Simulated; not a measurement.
# Mg2Ge (Fm-3m): stress along the axis against strain, fitted and tested on a withheld row

The database entry behind the starting cell differs from later determinations by our own check (0.1 to 0.3 % short, probably kX units), so it need not match the best structure at ambient conditions.

System: Mg2Ge (Fm-3m), 2 Mg and 1 Ge in the cell. From the study “Mg2Ge (Fm-3m): modes against uniaxial strain along [001]”.

Method: DFT PBEsol, scalar-relativistic, plane waves, PAW; PAW set soft_1. Settings shared by all rows: cutoff 420 eV, Gaussian occupations, smearing width 0.01 eV. The PAW files were made for PBE; the program adapts parts of them to the functional of the run, but their partial waves stay those of PBE, an approximation that was not tested in this session. Only the zone centre was solved, so an instability at another wavevector cannot show here.

Stress is positive in compression; energies are extrapolated to zero smearing, and E0 is that at rest; the edges not held and the atoms are relaxed in each cell; all runs use 12×12×12 k points and Gaussian smearing of 0.01 eV.

Results; the value marked ? is withheld:

| strain (%) | stress along the axis (GPa) |
| --- | --- |
| -4 | 4.442 |
| -3 | 3.282 |
| -2 | 2.152 |
| -1 | 1.069 |
| 0 | 0.005 |
| 1 | -1.039 |
| 2 | -2.052 |
| 3 | ? |
| 4 | -3.980 |

Q: Fit the rows given and predict the stress along the axis at strain = 3 %.

**Law.** Hooke's law makes the stress proportional to the strain at first, and higher-order elasticity bends the line, so a cubic is fitted; stress is positive in compression. In symbols, σ = c0 + c1 x + c2 x² + c3 x³, x in %, with stress along the axis in GPa.

**Fit.** Least squares on 8 rows gives c0 = -0.0014097, c1 = -1.05106, c2 = 0.014401 and c3 = -9.8219e-5.

| strain (%) | computed | fit | computed − fit |
| --- | --- | --- | --- |
| -4 | 4.442 | 4.4395 | 0.0025 |
| -3 | 3.282 | 3.2840 | -0.0020 |
| -2 | 2.152 | 2.1591 | -0.0071 |
| -1 | 1.069 | 1.0641 | 0.0049 |
| 0 | 0.005 | -0.0014 | 0.0064 |
| 1 | -1.039 | -1.0382 | -0.0008 |
| 2 | -2.052 | -2.0467 | -0.0053 |
| 4 | -3.980 | -3.9815 | 0.0015 |

The slope at zero strain gives a Young’s modulus of −100 c1 = 105 GPa along [001].

**Prediction.** At strain = 3 % the law predicts -3.0276 GPa. The computed value is -3.032 GPa, 0.0044 below the prediction (0.1 % of it). The row lies between fitted rows, so this is an interpolation. The miss is about equal to the rms residual of the fit, 0.0044.

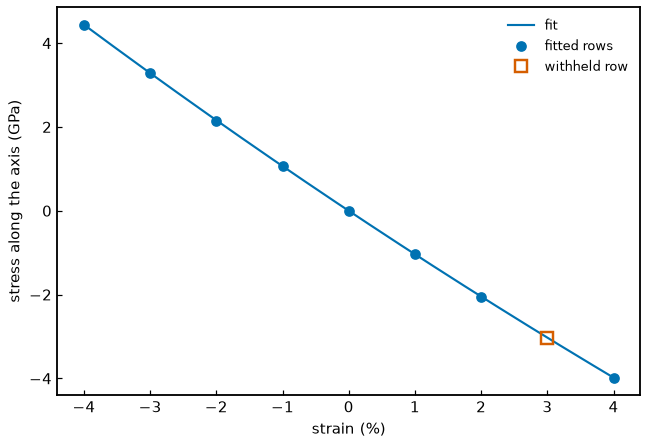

The rows, the fitted law and the withheld row.

Measured cost of this study's runs, whether or not they are used above (PBEsol, Mg2Ge, 3 atoms, cutoff 420 eV), all on 4 threads of Arm Neoverse V1, shared host:

| run | k-mesh | runs | wall time |
| --- | --- | --- | --- |
| cell relaxation | 10×10×10 | 1 | 4 s |
| cell relaxation | 12×12×12 | 9 | 3.5 to 12 s each |
| DFPT phonons | 12×12×12 | 9 | 16 to 44 s each |

[Hosts, paths, dates, database ids (printed as entryN), source tags and the programs' standing remarks are cut or masked in the printed files.]
